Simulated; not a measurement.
# Na on Al (Aluminum) (100), part 4 of 4

This session takes Al (Aluminum) and sets out to prepare the clean (100) slab, then find where and how strongly Na adsorbs.

DFT PBE, scalar-relativistic, plane waves, PAW. Earlier steps stand in the parts before.

## (6) Na put at a hollow over Al site

Contents of input.yaml:

```yaml
crystal:
  lattice:
    - [4.0414568106, 0.0, 0.0]
    - [0.0, 4.0414568106, 0.0]
    - [0.0, 0.0, 25.0621852159]
  atoms:
    - { symbol: Al, position: [0.0, 0.5, 0.3391563795] }
    - { symbol: Al, position: [0.5, 0.0, 0.3391563795] }
    - { symbol: Al, position: [0.5, 0.5, 0.4197849595] }
    - { symbol: Al, position: [0.0, 0.0, 0.4197849595] }
    - { symbol: Al, position: [0.0, 0.5, 0.5032731985] }
    - { symbol: Al, position: [0.5, 0.0, 0.5032731985] }
    - { symbol: Al, position: [0.5, 0.5, 0.5857247855] }
    - { symbol: Al, position: [0.0, 0.0, 0.5857247855] }
    - { symbol: Na, position: [0.0, 0.5, 0.6671223166] }
basis:
  ecutwfc: 420
kpoints:
  mp_grid: { grid: [7, 7, 1] }
hamiltonian:
  xc: pbe
scf:
  occupations: { method: gaussian, width: 0.1 }
output:
  forces: true
  eigenvalues: true
  write_density: true
  write_potential: true
  elf: true
  volumetric_format: npy
relax:
  adjacent_minimum: "off"
  f_tol: 0.03
  max_steps: 70
  constraints: [{ sites: [0, 1, 2, 3] }]
efield:
  axis: 3
  dipole_correction: true
```

Launch:

```sh
$ dft run input.yaml --threads 1 --pin off --max-ram 2560MiB --backend cpu --events-out ev --progress --plain --runs-dir out
```

What it wrote:

```text
Warning: RAYON_NUM_THREADS=1 ignored (pool sized by the plan → 1); use --threads N
Engine: dft, x86_64-unknown-linux-gnu
Pseudopotentials: kind: paw
Pseudopotential: Al, paw, valence charge 3, recommended cutoff 420 eV (normal), Al.paw
Pseudopotential: Na, paw, valence charge 9, recommended cutoff 420 eV (normal), Na.paw
Functional definition: PBE
  parameter kappa = 0.804
  parameter beta = 0.06672455060314922
  exchange = pbe_x(kappa = kappa, mu = beta*pi^2/3)
  correlation = pbe_c(beta = beta)
Crystal: 9 atoms, lattice volume = 409.350 Å³
Basis set: ecut = 420 eV, 8067 PW (Γ), exchange–correlation on 60×60×360 points (8 copies of the dense FFT grid, shifted against one another)
Bands: 26, of which v1, the nominal top of the filled ones, is band 17 counted from 1 (16 counted from 0)
Symmetry: 8 space group operations
Space group: P4mm (ITA 99), of the structure as read, at distance tolerance 7.4e-5 Å
k-points: 10 of 49
Non-local potential: Al, projectors of the file, l = 0: 2, l = 1: 2, l = 2: 1
Non-local potential: Na, projectors of the file, l = 0: 3, l = 1: 2, l = 2: 1
PAW form: soft (Blöchl's): semilocal exchange-correlation on the pseudo side does not see the compensation charge
PAW one-centre angular grid: Al, 110 points (default); XC on 64 Gauss nodes
PAW one-centre angular grid: Na, 110 points (default); XC on 64 Gauss nodes
Initial density: superposition of atomic densities (neutral atoms: chi_scale 0, normalization atom), corrected by the library's trained network
Initial wavefunctions: pseudopotential atomic-orbital guess
Functional: x = pbe(κ = 0.804, μ = 0.2195149727645171), c = pbe(β = 0.06672455060314922)
SCF iter   1: F=—  HF=-5784.564088 eV  |F-HF|=—  |Δ(HF+E_count)|=         —  Δρ=1.35e-3  dr2=2.55e-1  ethr=1.77e-3  p=0.204 e·Å  D=9.03e-2 V/Å  ΔV_dip=-2.26 eV  dr2_dipole=1.45e-1  V_vac-E_F(+/−)=1.93/4.20 eV  ⟨swp⟩=10.6  Hψ=1685  notcnv=0
efield: sawtooth ramp at fractional position 0.9531 (placed from the atoms, in the widest stretch of the axis that holds none; the zero of the levels goes with the place), width 0.1000; the density the first Hamiltonian is built on has a dipole p = 0.204 e·Å; the dipole correction subtracts the counter field D = 9.03e-2 V/Å, which shifts the + side's vacuum level by -2.26 eV against the − side's; the planar-averaged density in the ramp window peaks in size at 4.5e-5 e/Å³
preconditioner: auto → LDOS  [insulator: Δε(μ)=0.109 eV  Ē_g=5.984 eV  σ=0.100 eV  W_gap=0.56  n_scr=42 (ndim 8)  ℏωp=9.2 eV  f_vac=0.502  D(μ)=4.34/eV (n_scr^D=10)  ε∞_Penn≈3.4  β→1.0]
SCF iter   2: F=—  HF=-5784.550035 eV  |F-HF|=—  |Δ(HF+E_count)|=   1.41e-2  Δρ=4.62e-4  dr2=7.53e-3  ethr=7.73e-4  p=0.178 e·Å  D=7.85e-2 V/Å  ΔV_dip=-1.97 eV  dr2_dipole=2.24e-3  V_vac-E_F(+/−)=2.32/4.28 eV  ⟨swp⟩=2.0  Hψ=386  notcnv=0  defer=16
SCF iter   3: F=—  HF=-5784.550375 eV  |F-HF|=—  |Δ(HF+E_count)|=   3.40e-4  Δρ=1.37e-4  dr2=1.55e-3  ethr=2.28e-5  p=0.174 e·Å  D=7.69e-2 V/Å  ΔV_dip=-1.93 eV  dr2_dipole=1.07e-3  V_vac-E_F(+/−)=2.36/4.29 eV  ⟨swp⟩=2.1  Hψ=316  notcnv=0  defer=16
SCF iter   4: F=—  HF=-5784.550337 eV  |F-HF|=—  |Δ(HF+E_count)|=   3.83e-5  Δρ=7.01e-5  dr2=4.93e-4  ethr=4.69e-6  p=0.169 e·Å  D=7.46e-2 V/Å  ΔV_dip=-1.87 eV  dr2_dipole=1.85e-4  V_vac-E_F(+/−)=2.40/4.27 eV  ⟨swp⟩=1.4  Hψ=277  notcnv=0  defer=16
SCF iter   5: F=—  HF=-5784.550319 eV  |F-HF|=—  |Δ(HF+E_count)|=   1.73e-5  Δρ=2.45e-5  dr2=3.63e-5  ethr=1.49e-6  p=0.166 e·Å  D=7.33e-2 V/Å  ΔV_dip=-1.84 eV  dr2_dipole=1.57e-5  V_vac-E_F(+/−)=2.44/4.28 eV  ⟨swp⟩=1.6  Hψ=246  notcnv=0  defer=16
SCF iter   6: F=-5784.550328 eV  HF=-5784.550329 eV  |F-HF|=9.68e-7  |Δ(HF+E_count)|=   9.26e-6  Δρ=1.07e-5  dr2=2.23e-6  ethr=6.82e-8  p=0.164 e·Å  D=7.25e-2 V/Å  ΔV_dip=-1.82 eV  dr2_dipole=8.11e-7  V_vac-E_F(+/−)=2.46/4.28 eV  ⟨swp⟩=22.6  Hψ=2659  notcnv=0
SCF 1 converged in 6 iterations: F = -5784.550328 eV  dr2 = 2.23e-6
relax step   1: F+E_penalty+E_count = -5784.55032757 eV  Δ(F+E_penalty+E_count) = +0.000e0 eV  max|allowed force component| = 1.086e0 eV/Å  Δτ_max = 0.0000 Å  (6 SCF iters, dr2 threshold 2.25e-5 eV, accepted)
[... 13 lines left out ...]
relax step   2: F+E_penalty+E_count = -5784.72739754 eV  Δ(F+E_penalty+E_count) = -1.771e-1 eV  max|allowed force component| = 4.028e-1 eV/Å  Δτ_max = 0.1931 Å  (5 SCF iters, dr2 threshold 7.37e-5 eV, accepted)
[... 12 lines left out ...]
relax step   3: F+E_penalty+E_count = -5784.76257577 eV  Δ(F+E_penalty+E_count) = -3.518e-2 eV  max|allowed force component| = 1.699e-1 eV/Å  Δτ_max = 0.2000 Å  (7 SCF iters, dr2 threshold 1.01e-5 eV, accepted)
[... 12 lines left out ...]
relax step   4: F+E_penalty+E_count = -5784.77231939 eV  Δ(F+E_penalty+E_count) = -9.744e-3 eV  max|allowed force component| = 5.441e-2 eV/Å  Δτ_max = 0.0919 Å  (7 SCF iters, dr2 threshold 3.97e-6 eV, accepted)
[... 8 lines left out ...]
relax step   5: F+E_penalty+E_count = -5784.77319350 eV  Δ(F+E_penalty+E_count) = -8.741e-4 eV  max|allowed force component| = 5.787e-3 eV/Å  Δτ_max = 0.0359 Å  (5 SCF iters, accepted)
WARN: The input density's exchange-correlation potential varies sharply where the density is thin. Do not read a vacuum level from v_tot or v_xc, or from such a field of the output density. On a cell that repeats whose density bears no net charge and no dipole along the vacuum's axis use v_es (v_loc + v_h of the components); under efield.dipole_correction with no amplitude use v_es + v_field, which holds any external_charges[].barrier, or the levels of the report's work_function block, which leave it out; under a non-zero efield.amplitude the vacuum is tilted and has no level; on a cell that repeats and bears such a dipole with no correction it is tilted too, and efield.dipole_correction with no amplitude gives each side of its ramp a level where efield: is served; in a cell that repeats whose density bears a net charge (total_charge, or a fill off its count) it is curved and has none; of a slab under crystal.periodic whose density bears no net charge use v_es, which has a level on each side, short of where the two are joined; of another it falls or rises all the way out and has none; of a slab beside external_charges read slab_vacuum_level instead, which it has where they leave it neutral. The grid or the basis barely resolves most such structure, and the values can differ between equally converged runs; as a rule a tighter scf.convergence.dr2_threshold does not remove it. Where the density itself ripples (under the LDA too) a higher basis.ecutwfc lessens it. The files hold the spikes' plane waves up to the density's cutoff. Files: v_tot and the like, and their columns of v_z.tsv (output.write_potential); v_xc and the like, and their columns of v_comp_z.tsv (output.write_potential_components); where files of the output density stand in their place, no point of their own thin density is over the threshold below, and this is of outcome.potential() and, of a run that writes arrays (npy), the arrays of these names. Measured: with its Gaussian average of σ = 0.25 Å subtracted twice, the exchange-correlation potential is over 0.1 eV at 6 of the grid points where the equally averaged density (valence and model cores) is under 1e-3 e/Å³, and 0.120 eV at the most among them, at an averaged density of 1.1e-7 e/Å³. See output.write_potential in the manual, Limitations
SCF converged after 5 iterations
Free energy (F): -5784.773194 eV
Harris-Foulkes:  -5784.773193 eV  (|F-HF|=8.04e-9)
Internal energy: -5784.760492 eV  (E = F + TS)
E sigma→0 (E₀):  -5784.766843 eV
Entropy (-TS):   -0.012701 eV (-1.411 meV/atom)
Fermi energy:    0.696032 eV
Dipole field:    D = 0.061329 V/Å  (p = 0.138740 e·Å, saw-weighted, corrected)
Work function:   Φ+ = 2.7734 eV   Φ− = 4.3107 eV
Levels:          The Fermi level and band energies are counted from a zero that moves with the ramp; work functions are not
--- Per-component energies (eV) ---
  E_band       = -333.337758
  E_kinetic    = 292.186266
  E_local      = -9243.371980  (includes V_loc(G=0)·N_el)
  E_nonlocal   = 199.009100
  E_hartree    = 4380.868276
  E_xc         = -350.680620
  E_vxc        = -273.490736  (∫ρ·V_xc dr)
  E_paw        = -4001.467784  (= ΣΔE_a)
  E_vpaw       = -68.901233  (= ΣTr[D̂ρ^β])
  E_aug_tail   = -0.000047  (compensation charges beyond the density's cutoff)
  E_efield     = 0.004254  (sawtooth field / dipole correction)
  E_vefield    = -0.499914  (∫n·V_field dr)
  E_ewald      = 2938.692042
  E_smearing   = -0.012701  (= −TS)
  E_closure    = 0.000000  (closes the sum)
  Σ components = -5784.773194   (vs F -5784.773194, Δ=0.00e0)
--- Forces (eV/Å), atoms counted from 1 ---
  atom   1  Al     0.00000000     0.00000000    -0.13082942
  atom   2  Al     0.00000000     0.00000000    -0.13198160
  atom   3  Al     0.00000000     0.00000000     0.13057621
  atom   4  Al     0.00000000     0.00000000     0.13057621
  atom   5  Al    -0.00000000     0.00000000    -0.00066917
  atom   6  Al     0.00000000     0.00000000     0.00093264
  atom   7  Al     0.00000000     0.00000000    -0.00218913
  atom   8  Al    -0.00000000     0.00000000    -0.00218913
  atom   9  Na     0.00000000     0.00000000     0.00578656
  max |Σ_I F_I| component: 1.32e-5 eV/Å
--- Band table (eV; the first three rows and the last of 10) ---
  k-point 0: bands = ["-52.4513", "-24.3721", "-24.3655", "-24.3655", "-9.8575", "-8.6112", "-6.4925", "-3.9178", "-1.7770", "-1.6808", "-1.6808", "-0.5453", "-0.5453", "-0.3516", "-0.3421", "0.1810", "0.9369", "0.9440", "1.4676", "1.4676", "1.9469", "2.7629", "2.9722", "3.2173", "3.9251", "3.9251"]
  k-point 1: bands = ["-52.4513", "-24.3719", "-24.3670", "-24.3654", "-9.6733", "-8.4283", "-6.3114", "-3.7379", "-3.3987", "-2.2103", "-1.6018", "-1.5116", "-0.3762", "-0.1648", "-0.1481", "0.3654", "1.0683", "1.6366", "1.7383", "2.1186", "2.2192", "2.8829", "3.2553", "3.4021", "4.0903", "4.1524"]
  k-point 2: bands = ["-52.4512", "-24.3715", "-24.3704", "-24.3651", "-9.1219", "-7.8810", "-5.7697", "-5.3242", "-4.1138", "-3.1991", "-2.0417", "-1.0789", "-1.0039", "0.1311", "0.3177", "0.5405", "0.9147", "1.5883", "2.1431", "2.5581", "2.5601", "2.6108", "3.6613", "3.6889", "3.9000", "4.1680"]
[... 1 line left out ...]
--- Relaxed structure (5 steps of the walk, 5 accepted, 0 SCFs on fresh bases) ---
  F+E_penalty+E_count = -5784.77319350 eV   max|allowed force component| = 5.787e-3 eV/Å
  atoms:
    - { symbol: Al, position: [0.0, 0.5, 0.3391563795] }
    - { symbol: Al, position: [0.5, 0.0, 0.3391563795] }
    - { symbol: Al, position: [0.5, 0.5, 0.4197849595] }
    - { symbol: Al, position: [0.0, 0.0, 0.4197849595] }
    - { symbol: Al, position: [3.7229960372362566e-37, 0.5, 0.5036872504114239] }
    - { symbol: Al, position: [0.5, 0.0, 0.5039360495661072] }
    - { symbol: Al, position: [0.5, 0.5, 0.5853028597708393] }
    - { symbol: Al, position: [-1.1913587319156021e-35, 0.0, 0.5853028597708393] }
    - { symbol: Na, position: [-5.9567936595780105e-36, 0.5, 0.6850430656911142] }
```

Wall time 16 s (1 thread of AMD EPYC 9R05 (Zen 5), shared host); peak memory 0.55 GiB.

The steps of the relaxation:

```csv
step,energy from step 1 (eV/cell),largest force component (eV/Å)
1,0.0000,1.0861
2,-0.1771,0.4028
3,-0.2122,0.1699
4,-0.2220,0.0544
5,-0.2229,0.0058
```

Step 1 is the start.

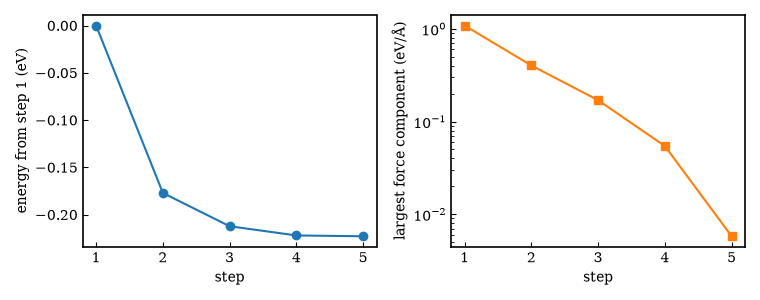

Energy and largest force along the relaxation.

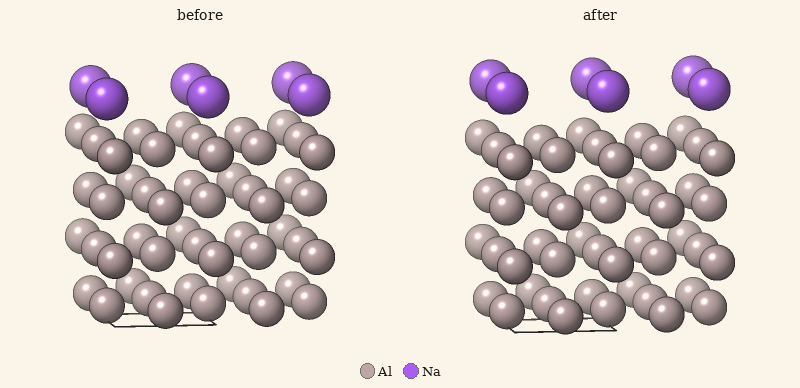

The structure before (left) and after (right) the relaxation, drawn at the same scale.

From the log: work function 2.77 eV (top face), 4.31 eV (bottom face); dipole along +c 0.139 e·Å per cell.

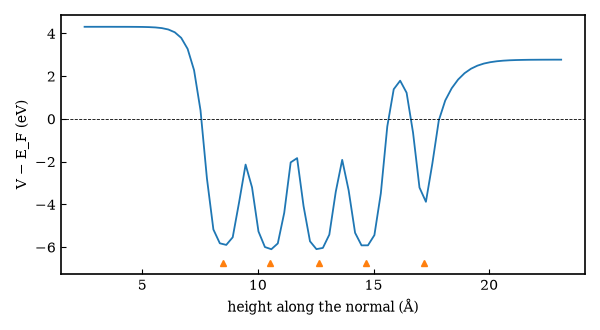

Plane-averaged electrostatic potential energy of an electron across the slab, counted from the Fermi level; triangles mark the atomic planes. The flat parts are the vacuum levels.

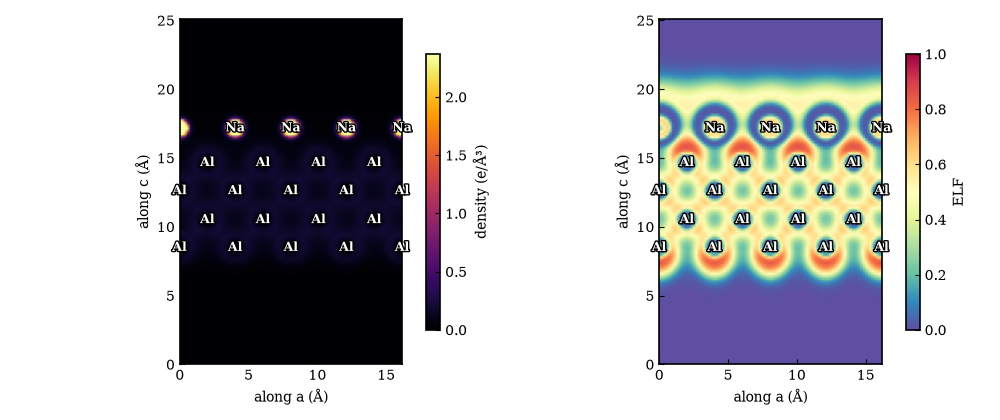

Density (left) and ELF (right) in a lattice plane of the grid's cell (edges 4.04 and 25.06 Å, at 0.500 of the third edge), which holds Al and Na. Only atoms in the plane are labelled; the density scale stops at 2.37 e/Å³. Both are smooth fields of the valence electrons: close to the nuclei they are not physical.

Maxima of ELF outside the ion cores: 0.85 beside Al, off the lines to its neighbours, 1.0 Å from Al; 0.67 on the Al–Al line, 1.2 Å from Al.

## (7) Adsorption of Na: the sites compared

The adsorption energy counts from the clean slab and the free Na (-1485.334 eV, from a separate run in a box, with its spin free); negative means bound. Places are fractions of a and b; there is one adsorbate per 16.3 Å². Heights count from the highest slab atom, and bonded means within 1.25 times the sum of covalent radii.

| start | ends at | E_ads (eV) | height (Å) | shortest contact (Å) | Δφ, top (eV) | Δ dipole (e·Å) |
| --- | --- | --- | --- | --- | --- | --- |
| top (Al) at (0.50, 0.50) | (0.50, 0.50), 1 bonded | -1.21 | 2.60 | Na–Al 2.91 | -1.46 | +0.137 |
| bridge (Al-Al) at (0.25, 0.75) | (0.25, 0.75), 2 bonded | -1.27 | 2.71 | Na–Al 3.08 | -1.48 | +0.139 |
| hollow over Al at (0.00, 0.50) | (0.00, 0.50), 4 bonded | -1.40 | 2.50 | Na–Al 3.21 | -1.47 | +0.137 |

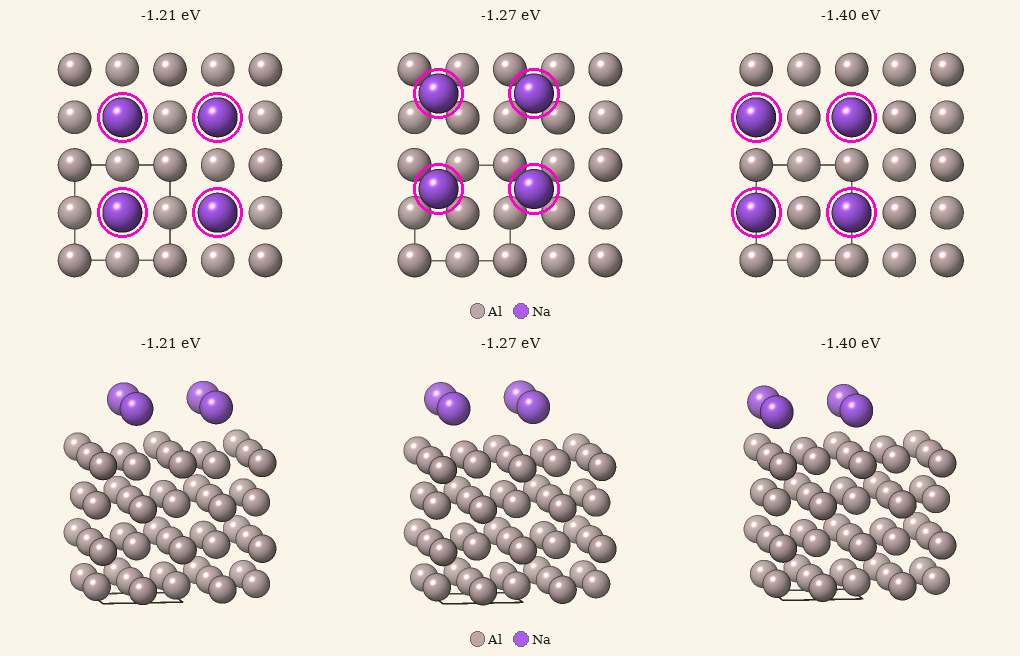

The relaxed ends in the table's order, from above (the anchoring atom ringed) and from the side. 2×2 surface cells are drawn, with atoms on the cell's edges repeated; the outline under the slab is one cell, and the vacuum is left out.

## (8) What came out

The summary covers parts 1 to 4.

```
                 quantity                                                                 value
clean slab: work function                             4.24 eV (top face), 4.26 eV (bottom face)
           Na: lowest end  E_ads -1.40 eV, from the hollow over Al start, 4 bonded, 2.50 Å high
```

**Reading.** The strongest binding of Na is 1.40 eV, a moderate chemical bond when counted from the free atom, not from the element's molecule or solid; the ends span 0.19 eV. It lowers the work function by 1.47 eV, as a dipole layer with its positive end outwards does. The slab runs have no spin polarisation, while the free adsorbate has its spin; a moment that survived on the surface would lower E_ads. A start on a symmetric site keeps its symmetry, so an end may be a saddle point and not a minimum. In some runs the vacuum holds more charge than the dipole correction wants, so vacuum levels can be off.
